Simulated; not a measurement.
System: ZnNi, space group Pm-3m (No. 221).

Input file:
```
crystal:
  lattice:
    - [2.8428988102, 0.0, 0.0]
    - [0.0, 2.8428988102, 0.0]
    - [0.0, 0.0, 2.8428988102]
  atoms:
    - { symbol: Zn, position: [0.5, 0.5, 0.5] }
    - { symbol: Ni, position: [0.0, 0.0, 0.0] }
basis:
  ecutwfc: 420
kpoints:
  mp_grid: { grid: [14, 14, 14] }
hamiltonian:
  xc: pbesol
scf:
  occupations: { method: fermi_dirac, width: 0.15 }
output:
  forces: true
  stress: true
  eigenvalues: true
elastic:
  mode: relaxed_ion
  amplitude: 0.005
```

Run as:
```bash
dft run input.yaml --threads 1 --pin off --max-ram 3072MiB --backend cpu --events-out ev --progress --plain --runs-dir out
```

Computed with an electronic-structure code: elastic stress-strain coefficients at zero temperature from small strains of the given cell, Voigt order xx yy zz yz xz xy, Cartesian axes of the cell vectors; plane waves with PAW datasets, Γ-centred k mesh. Level: PBEsol, no spin polarisation.

wave cutoff 420 eV; k mesh 14×14×14; occupations Fermi–Dirac; smearing width 0.15 eV; ions relaxed; strain amplitude 0.005.

Predict the stiffness matrix in Voigt order.

Its least eigenvalue is negative (−9.5 GPa), so the crystal is mechanically unstable: C11 is less than C12.

Stiffness matrix C (GPa), Voigt order:
|  | xx | yy | zz | yz | xz | xy |
| --- | --- | --- | --- | --- | --- | --- |
| xx | 164.6 | 174.1 | 174.1 | 0.0 | 0.0 | 0.0 |
| yy | 174.1 | 164.6 | 174.1 | 0.0 | 0.0 | 0.0 |
| zz | 174.1 | 174.1 | 164.6 | 0.0 | 0.0 | 0.0 |
| yz | 0.0 | 0.0 | 0.0 | 122.7 | 0.0 | 0.0 |
| xz | 0.0 | 0.0 | 0.0 | 0.0 | 122.7 | 0.0 |
| xy | 0.0 | 0.0 | 0.0 | 0.0 | 0.0 | 122.7 |

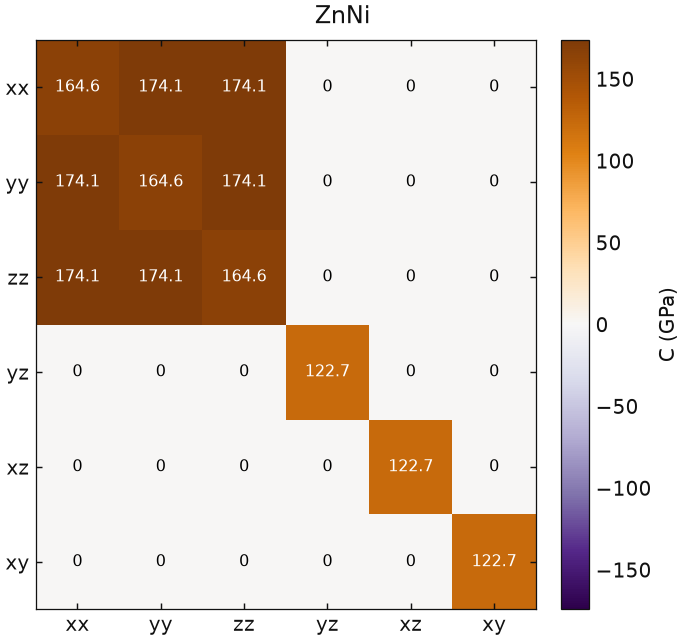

Limits of the calculation: metal sensitive to the k mesh; no spin polarisation, a magnetic state may lie lower.

Cost: the PBEsol elastic-constant run behind this (2 atoms in its input) needed 63 s (wall time) on one thread of Arm Neoverse V2, with a peak memory of 0.48 GiB. The host was shared with other jobs. The program was a development build.
